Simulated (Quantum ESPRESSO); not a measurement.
# RbNO₃: X-ray emission and the states behind it

RbNO₃, trigonal, space group R3m (No. 160), with a = 5.639 Å and c = 10.381 Å. Calculated in Quantum ESPRESSO with the PBEsol functional and spin–orbit coupling (a plane-wave cutoff of 1143 eV and 6 × 6 × 6 k-points). Each emission line was made from the density of states around the emitting atom, broadened by 0.2 eV (Gaussian, full width), by the core hole's lifetime and by 0.08 eV more for each eV of depth, for the lifetime of the hole that is left in the band, without transition matrix elements; energies count from the valence-band top, not from the core level.

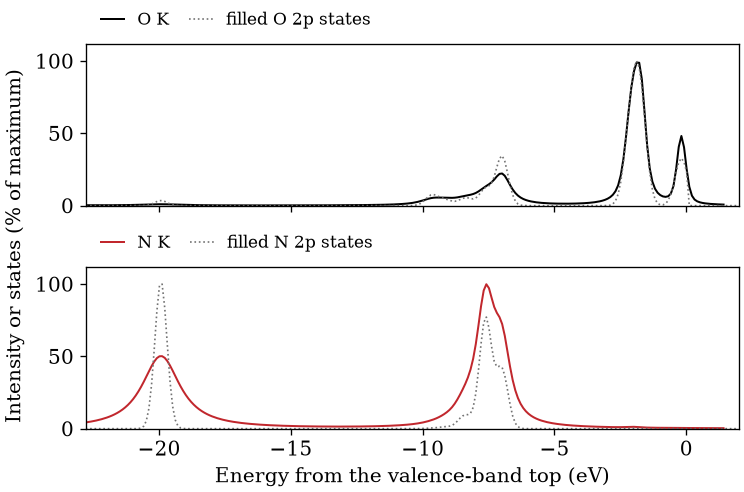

Maxima of at least 15 % of a line's height: O K at −7.0 eV (22 %), −1.8 eV (100 %) and −0.2 eV (48 %); N K at −19.9 eV (50 %) and −7.6 eV (100 %). Each line shows only some of the states around its own atom: O K the p states of O; N K the p states of N.

The structure is taken as given: this run doesn't tell whether it is the form that the compound takes at room conditions.

Measured cost of this study's runs, whether or not they are used above (PBEsol, spin-orbit, RbNO3, 5 atoms, k-mesh 6×6×6, cutoff 1142.9 eV), all on 4 MPI ranks of Arm Neoverse V1, shared host:

| program | run | wall time |
| --- | --- | --- |
| Quantum ESPRESSO's pw.x | SCF | 2.6 min |
| Quantum ESPRESSO's projwfc.x | projections | 5.3 s |

Each time is that of one step. Some steps read the files of earlier runs, which need not all be listed here.

[This study's Quantum ESPRESSO runs used version 7.5.]
